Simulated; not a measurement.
Single-point calculation of LiSi16C16 (charge +1)

LiSi16C16 (defect cell, 33 atoms in the cell, total charge +1), computed with DFT, PBE, plane waves, PAW, no spin polarisation.

The structure derives from a Materials Project entry.

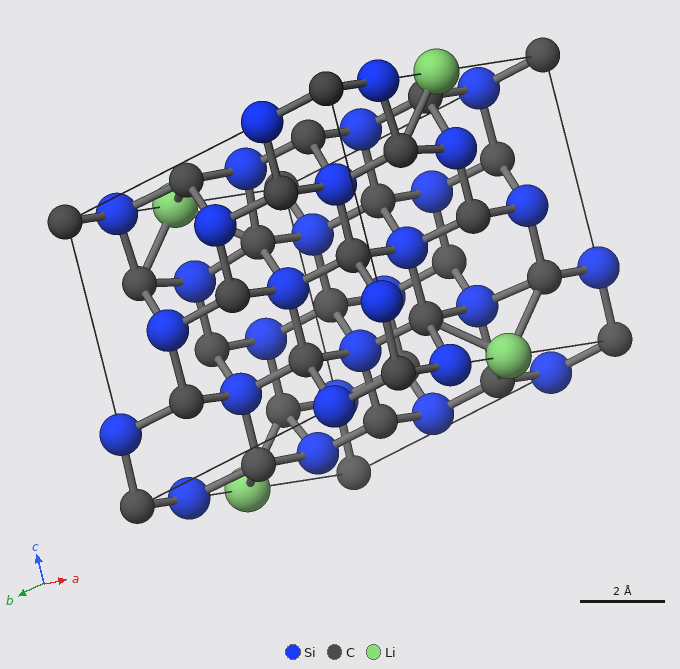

**Figure 1.** The structure (ball-and-stick view of the cell of the calculation, seen at an oblique angle).

**Input file**
```yaml
crystal:
  lattice:
    - [4.3797259441, 4.3797259441, 4.3797259441]
    - [-4.3797259441, -4.3797259441, 4.3797259441]
    - [4.3797259441, -4.3797259441, -4.3797259441]
  atoms:
    - { symbol: Si, position: [0.2484449215, 0.2468930121, 0.7484449215] }
    - { symbol: Si, position: [0.5, 0.0, 0.7303829071] }
    - { symbol: Si, position: [0.2531069879, 0.5015519094, 0.5015519094] }
    - { symbol: Si, position: [0.5, 0.2515550785, 0.4984480906] }
    - { symbol: Si, position: [0.7515550785, 0.0, 0.4984480906] }
    - { symbol: Si, position: [0.7468930121, 0.7484449215, 0.7484449215] }
    - { symbol: Si, position: [0.0015519094, 0.5015519094, 0.7531069879] }
    - { symbol: Si, position: [0.2303829071, 0.0, 0.0] }
    - { symbol: Si, position: [0.2484449215, 0.7484449215, 0.2468930121] }
    - { symbol: Si, position: [0.5, 0.4984480906, 0.2515550785] }
    - { symbol: Si, position: [0.7696170929, 0.2696170929, 0.2696170929] }
    - { symbol: Si, position: [-0.0015519094, 0.0, 0.2515550785] }
    - { symbol: Si, position: [0.0015519094, 0.7531069879, 0.5015519094] }
    - { symbol: Si, position: [0.5, 0.7303829071, 0.0] }
    - { symbol: Si, position: [0.7515550785, 0.4984480906, 0.0] }
    - { symbol: Si, position: [-0.0015519094, 0.2515550785, 0.0] }
    - { symbol: C, position: [0.25, 0.25, 0.5] }
    - { symbol: C, position: [0.5, 0.0, 0.4907978464] }
    - { symbol: C, position: [0.25, 0.5, 0.25] }
    - { symbol: C, position: [0.5, 0.2477557541, 0.2477557541] }
    - { symbol: C, position: [0.7477557541, 0.0, 0.2477557541] }
    - { symbol: C, position: [0.75, 0.75, 0.5] }
    - { symbol: C, position: [0.0092021536, 0.5092021536, 0.5092021536] }
    - { symbol: C, position: [0.2522442459, 1.0, 0.7522442459] }
    - { symbol: C, position: [0.2522442459, 0.7522442459, 0.0] }
    - { symbol: C, position: [0.5, 0.4907978464, 0.0] }
    - { symbol: C, position: [0.7477557541, 0.2477557541, 0.0] }
    - { symbol: C, position: [-0.0092021536, 0.0, 0.0] }
    - { symbol: C, position: [0.0, 0.75, 0.25] }
    - { symbol: C, position: [0.5, 0.7522442459, 0.7522442459] }
    - { symbol: C, position: [0.75, 0.5, 0.75] }
    - { symbol: C, position: [0.0, 0.25, 0.75] }
    - { symbol: Li, position: [0.5, 0.0, 0.0] }
  host:
    lattice:
      - [0.0, 2.189862972, 2.189862972]
      - [2.189862972, 0.0, 2.189862972]
      - [2.189862972, 2.189862972, 0.0]
    atoms:
      - { symbol: Si, position: [0.25, 0.25, 0.25] }
      - { symbol: C, position: [0.0, 0.0, 0.0] }
total_charge: 1
basis:
  ecutwfc: 420
  xc_grid: 2
kpoints:
  mp_grid: { grid: [4, 4, 4], shift: [0.5, 0.5, 0.5] }
hamiltonian:
  xc: pbe
scf:
  occupations: { method: gaussian, width: 0.01 }
  mixing:
    preconditioner: kerker_dos
    algorithm: anderson
    beta: 0.5
    ndim: 4
  n_extra_bands: 16
output:
  forces: true
  eigenvalues: true
```

Run on 4 threads of AMD EPYC (Zen 5), 64 GiB of memory available, shared host.

Run as:
```bash
dft run input.yaml --threads 4 --pin off --max-ram 8192MiB --backend cpu --events-out ev --progress --plain --runs-dir out
```

**The program's output**
```
scf.n_extra_bands = 16 over 65 filled bands (N_el = 130.0): the run solves 81 bands
Engine: dft, x86_64-unknown-linux-gnu
Pseudopotentials: kind: paw
Pseudopotential: Si, paw, valence charge 4, recommended cutoff 420 eV (normal), Si.paw
Pseudopotential: C, paw, valence charge 4, recommended cutoff 420 eV (normal), C.paw
Pseudopotential: Li, paw, valence charge 3, recommended cutoff 420 eV (normal), Li.paw
Functional definition: PBE
  parameter kappa = 0.804
  parameter beta = 0.06672455060314922
  exchange = pbe_x(kappa = kappa, mu = beta*pi^2/3)
  correlation = pbe_c(beta = beta)
Crystal: 33 atoms, lattice volume = 336.048 Å³
Basis set: ecut = 420 eV, 6603 PW (Γ), exchange–correlation on 108×108×108 points (8 copies of the dense FFT grid, shifted against one another)
Bands: 81, of which v1, the nominal top of the filled ones, is band 65 counted from 1 (64 counted from 0)
Symmetry: 24 space group operations
Space group: I-43m (ITA 217), of the structure as read, at distance tolerance 7.0e-5 Å
k-points: 6 of 64 (time reversal used)
Non-local potential: Si, projectors of the file, l = 0: 2, l = 1: 2, l = 2: 2
Non-local potential: C, projectors of the file, l = 0: 2, l = 1: 2, l = 2: 1
Non-local potential: Li, projectors of the file, l = 0: 3, l = 1: 2, l = 2: 1
PAW form: soft (Blöchl's): semilocal exchange-correlation on the pseudo side does not see the compensation charge
PAW one-centre angular grid: Si, 110 points (default); XC on 64 Gauss nodes
PAW one-centre angular grid: C, 110 points (default); XC on 64 Gauss nodes
PAW one-centre angular grid: Li, 110 points (default); XC on 64 Gauss nodes
Initial density: superposition of atomic densities (neutral atoms scaled as one to the charged cell's electrons: chi_scale 0, normalization atom), corrected by the library's trained network
Initial wavefunctions: pseudopotential atomic-orbital guess
Functional: x = pbe(κ = 0.804, μ = 0.2195149727645171), c = pbe(β = 0.06672455060314922)
SCF iter   1: F=—  HF=-14407.430030 eV  |F-HF|=—  |Δ(HF+E_count)|=         —  Δρ=3.30e-3  dr2=6.60e-2  ethr=1.77e-3  ⟨swp⟩=6.7  Hψ=2325  notcnv=0  defer=4
SCF iter   2: F=—  HF=-14407.421708 eV  |F-HF|=—  |Δ(HF+E_count)|=   8.32e-3  Δρ=1.85e-3  dr2=2.71e-2  ethr=5.08e-5  ⟨swp⟩=3.0  Hψ=937  notcnv=0  defer=60  κ⁻¹=1.0e0(r=1)
SCF iter   3: F=—  HF=-14407.416534 eV  |F-HF|=—  |Δ(HF+E_count)|=   5.17e-3  Δρ=7.88e-4  dr2=1.82e-3  ethr=2.08e-5  ⟨swp⟩=3.0  Hψ=779  notcnv=0  defer=60  κ⁻¹=1.9e-1(r=2)
SCF iter   4: F=—  HF=-14407.416831 eV  |F-HF|=—  |Δ(HF+E_count)|=   2.97e-4  Δρ=3.73e-4  dr2=2.52e-4  ethr=1.40e-6  ⟨swp⟩=2.0  Hψ=783  notcnv=0  defer=60  κ⁻¹=1.2e-2(r=3)
SCF iter   5: F=—  HF=-14407.417056 eV  |F-HF|=—  |Δ(HF+E_count)|=   2.25e-4  Δρ=8.76e-5  dr2=1.58e-5  ethr=1.94e-7  ⟨swp⟩=2.0  Hψ=816  notcnv=0  defer=60  κ⁻¹=4.5e-3(r=3)
SCF iter   6: F=—  HF=-14407.417011 eV  |F-HF|=—  |Δ(HF+E_count)|=   4.58e-5  Δρ=3.14e-5  dr2=2.02e-6  ethr=1.21e-8  ⟨swp⟩=2.0  Hψ=787  notcnv=0  defer=60  κ⁻¹=6.6e-3(r=3)
SCF iter   7: F=—  HF=-14407.417012 eV  |F-HF|=—  |Δ(HF+E_count)|=   1.80e-6  Δρ=1.27e-5  dr2=3.62e-7  ethr=1.55e-9  ⟨swp⟩=2.0  Hψ=814  notcnv=0  defer=60  κ⁻¹=6.0e-3(r=3)
SCF iter   8: F=-14407.417013 eV  HF=-14407.417013 eV  |F-HF|=2.06e-8  |Δ(HF+E_count)|=   3.96e-7  Δρ=4.00e-6  dr2=3.77e-8  ethr=7.69e-11  ⟨swp⟩=12.5  Hψ=2319  notcnv=0
SCF 1 converged in 8 iterations: F = -14407.417013 eV  dr2 = 3.77e-8
  greatest PAW one-centre occupation: 1.001 electrons in one spin orbital (limit 2), on the Li atom at site 32 (counted from 0), in its partial waves of l = 0
```

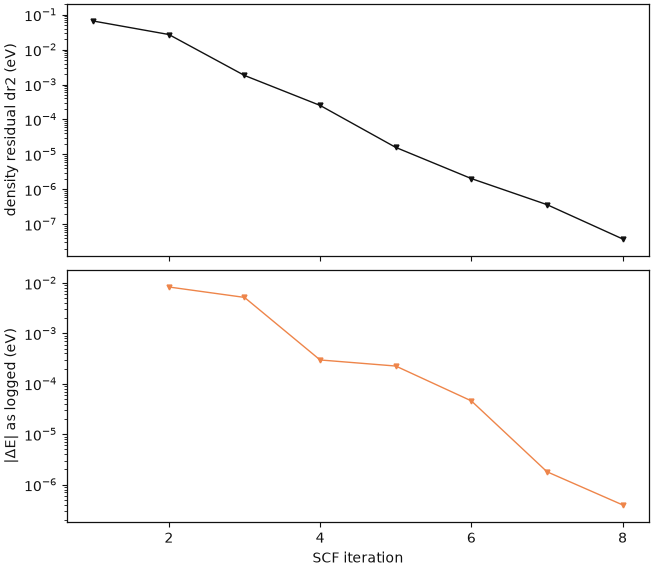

**Figure 2.** Convergence of the self-consistent field: density residual dr2 and size of the energy change against the SCF iteration. The residual falls at every step.

```
SCF converged after 8 iterations
Stability not checked: this state was not tested for a lower state beside it, because the mixer in use, unlike msr1, does not test its closes by its own steps (another_mixer; see scf.mixing.algorithm and scf.lower_state_search)
Free energy (F): -14407.417013 eV
Harris-Foulkes:  -14407.417013 eV  (|F-HF|=2.06e-8)
Internal energy: -14407.417013 eV  (E = F + TS)
E sigma→0 (E₀):  -14407.417013 eV
Fermi energy:    10.130189 eV
--- Per-component energies (eV) ---
  E_band       = 386.199302
  E_kinetic    = 2174.642528
  E_local      = -1766.261245  (includes V_loc(G=0)·N_el)
  E_nonlocal   = 791.909092
  E_hartree    = 547.249761
  E_xc         = -1688.188251
  E_vxc        = -1750.157498  (∫ρ·V_xc dr)
  E_paw        = -9812.965216  (= ΣΔE_a)
  E_vpaw       = -158.435806  (= ΣTr[D̂ρ^β])
  E_aug_tail   = 0.000221  (compensation charges beyond the density's cutoff)
  E_ewald      = -4653.803902
  E_smearing   = -0.000000  (= −TS)
  E_closure    = -0.000000  (closes the sum)
  E_deformation_potential = 18.292827  (in the stress; not in F)
  Σ components = -14407.417013   (vs F -14407.417013, Δ=0.00e0)
--- Forces (eV/Å), atoms counted from 1 ---
  atom   1  Si    -0.00006199    -0.00106852     0.00106852
  atom   2  Si     0.00091419    -0.00091419    -0.00091419
  atom   3  Si    -0.00106852     0.00006199    -0.00106852
  atom   4  Si     0.00106852    -0.00006199    -0.00106852
  atom   5  Si     0.00006199    -0.00106852    -0.00106852
  atom   6  Si     0.00106852     0.00006199     0.00106852
  atom   7  Si    -0.00106852     0.00106852    -0.00006199
  atom   8  Si     0.00091419     0.00091419     0.00091419
  atom   9  Si     0.00106852    -0.00106852    -0.00006199
  atom  10  Si    -0.00106852    -0.00006199     0.00106852
  atom  11  Si    -0.00091419     0.00091419    -0.00091419
  atom  12  Si     0.00006199     0.00106852     0.00106852
  atom  13  Si    -0.00006199     0.00106852    -0.00106852
  atom  14  Si    -0.00091419    -0.00091419     0.00091419
  atom  15  Si    -0.00106852    -0.00106852     0.00006199
  atom  16  Si     0.00106852     0.00106852     0.00006199
  atom  17  C      0.00000000     0.00000000     0.00000000
  atom  18  C      0.00082131    -0.00082131    -0.00082131
  atom  19  C      0.00000000    -0.00000000     0.00000000
  atom  20  C      0.00000000     0.00149604     0.00000000
  atom  21  C     -0.00149604    -0.00000000     0.00000000
  atom  22  C      0.00000000    -0.00000000     0.00000000
  atom  23  C     -0.00082131     0.00082131    -0.00082131
  atom  24  C      0.00149604    -0.00000000    -0.00000000
  atom  25  C      0.00000000    -0.00000000     0.00149604
  atom  26  C     -0.00082131    -0.00082131     0.00082131
  atom  27  C      0.00000000    -0.00000000    -0.00149604
  atom  28  C      0.00082131     0.00082131     0.00082131
  atom  29  C      0.00000000     0.00000000    -0.00000000
  atom  30  C      0.00000000    -0.00149604     0.00000000
  atom  31  C      0.00000000    -0.00000000     0.00000000
  atom  32  C      0.00000000     0.00000000    -0.00000000
  atom  33  Li     0.00000000    -0.00000000     0.00000000
  max |Σ_I F_I| component: 1.58e-17 eV/Å
--- Band table (eV; the first three rows and the last of 6) ---
  k-point 0: bands = ["-36.2437", "-5.5183", "-4.0136", "-4.0136", "-3.9910", "-2.6979", "-2.6979", "-2.6141", "-2.6141", "-2.5992", "-2.5119", "-1.7064", "-1.6368", "-1.6368", "-1.4650", "-1.2900", "-1.2900", "2.0696", "2.0696", "2.0730", "2.3141", "2.3495", "2.3495", "2.9214", "2.9214", "2.9840", "2.9911", "2.9911", "3.1286", "4.3102", "4.3102", "4.4003", "4.7959", "4.7959", "4.8585", "5.3504", "5.4120", "5.4120", "5.7626", "5.8297", "5.8297", "5.8880", "5.9100", "5.9100", "6.4444", "6.4444", "6.6055", "7.0472", "7.1833", "7.1833", "7.4542", "7.4542", "7.5448", "7.5658", "7.5658", "7.5688", "7.6194", "7.6194", "7.6436", "7.9755", "8.8742", "8.8742", "8.8887", "9.2453", "9.2453", "11.6637", "11.6637", "11.8925", "13.6497", "13.6497", "13.8437", "14.4785", "14.4785", "14.6245", "14.6245", "14.6960", "14.7070", "14.8035", "14.8035", "14.9848", "15.5340"]
  k-point 1: bands = ["-36.2437", "-4.9575", "-4.9142", "-4.2002", "-4.1799", "-2.7986", "-2.7818", "-2.1760", "-2.1342", "-2.0864", "-2.0312", "-1.8656", "-1.8270", "-1.7557", "-1.6940", "-1.2305", "-1.2089", "1.8186", "1.8574", "1.9367", "1.9990", "2.1972", "2.2284", "2.8104", "2.9201", "2.9481", "2.9613", "3.0621", "3.0676", "4.2231", "4.2814", "4.4229", "4.4952", "5.4003", "5.4368", "5.4670", "5.5662", "5.5830", "5.6244", "5.6715", "5.7654", "6.1283", "6.1404", "6.6035", "6.6542", "6.6859", "6.7511", "6.7925", "6.8113", "6.9300", "6.9785", "7.1816", "7.2073", "7.2528", "7.2981", "7.4738", "7.5329", "8.3529", "8.4253", "8.4306", "8.4437", "8.6458", "8.6593", "9.1516", "9.1994", "12.5593", "12.6461", "12.8554", "12.8971", "12.9549", "13.1425", "13.6827", "13.7970", "13.8647", "13.8782", "13.8868", "14.3829", "15.1131", "15.2066", "15.5178", "15.9447"]
  k-point 2: bands = ["-36.2437", "-5.7154", "-3.5474", "-3.5474", "-3.3740", "-3.3720", "-2.9951", "-2.7696", "-2.7696", "-2.6751", "-2.2371", "-2.2371", "-2.1072", "-2.0744", "-1.4548", "-0.9216", "-0.7820", "1.7163", "1.7163", "2.2677", "2.8156", "2.8687", "2.8687", "2.9505", "2.9739", "2.9739", "3.0297", "3.1750", "4.1670", "4.1670", "4.2320", "4.2590", "4.5573", "4.5659", "4.5659", "4.6352", "5.6382", "5.7978", "5.7978", "5.8125", "5.8239", "5.8520", "5.8832", "5.8832", "6.0178", "6.0206", "6.0206", "6.0868", "6.3782", "6.3782", "7.6001", "7.6523", "7.6523", "7.6714", "8.2050", "8.2050", "8.3515", "8.3660", "8.4135", "8.4135", "8.4165", "8.4414", "9.1288", "9.2432", "9.2432", "11.0150", "11.2726", "11.5552", "13.7500", "14.0606", "14.0606", "14.3695", "14.3695", "14.4214", "14.4399", "14.8045", "14.8045", "14.8899", "15.1239", "15.3057", "15.3057"]
  k-point 5: bands = ["-36.2437", "-4.9331", "-4.2558", "-4.2558", "-4.0979", "-4.0379", "-3.4088", "-2.6489", "-2.3916", "-2.3916", "-2.3651", "-0.9955", "-0.9955", "-0.8378", "-0.8096", "-0.7932", "-0.6188", "1.2256", "1.2389", "1.2389", "1.4523", "2.2080", "2.2080", "2.4178", "2.4676", "2.4676", "2.5220", "4.1844", "4.1879", "4.1879", "4.2279", "4.7513", "4.7513", "4.7954", "5.0334", "5.0603", "5.4427", "5.5295", "5.5531", "5.5531", "5.7220", "5.7220", "5.7573", "5.8485", "6.9730", "6.9730", "7.1228", "7.2501", "7.2740", "7.2740", "7.3245", "7.7387", "7.7387", "7.7611", "7.8322", "7.9162", "8.0182", "8.0182", "8.0700", "8.1350", "8.1350", "8.3408", "8.3408", "8.4563", "8.4630", "12.3455", "13.5946", "13.5946", "13.7077", "13.7946", "13.8534", "14.0404", "14.4615", "14.4900", "14.5212", "14.5212", "14.6922", "14.8211", "14.8211", "14.8505", "15.0394"]
```

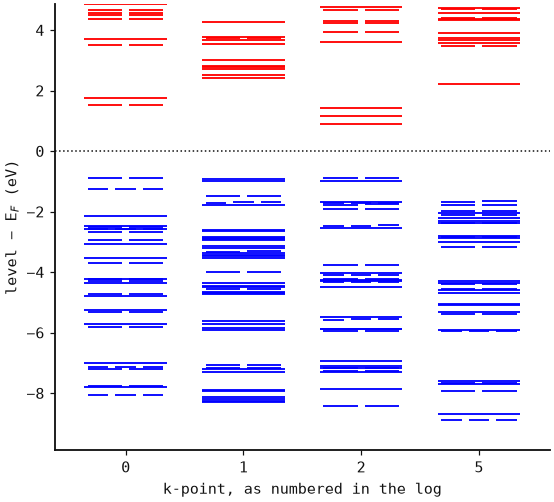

**Figure 3.** Kohn–Sham levels near the Fermi level (dotted) at the few k-points that the log prints; levels within 0.02 eV of each other stand side by side. Among these points the highest filled and lowest empty levels are 1.77 eV apart, which is the gap on the mesh.

**Results in brief**

| quantity | value |
| --- | --- |
| outcome | converged |
| electrons treated | 130 |
| free energy | −14407.4170 eV |
| Fermi energy | 10.130 eV |
| gap on the k-point mesh | 1.77 eV |
| largest force (length of the vector) | 0.002 eV/Å |
| wall time | 2.2 s (CPU time 8.3 s) |
| peak memory | 0.92 GiB |

**Remarks**

Settings chosen away from the usual ones: scf.mixing.preconditioner set to kerker_dos; scf.mixing.algorithm set to anderson; scf.mixing.beta set to 0.5; scf.mixing.ndim set to 4; scf.n_extra_bands set to 16.
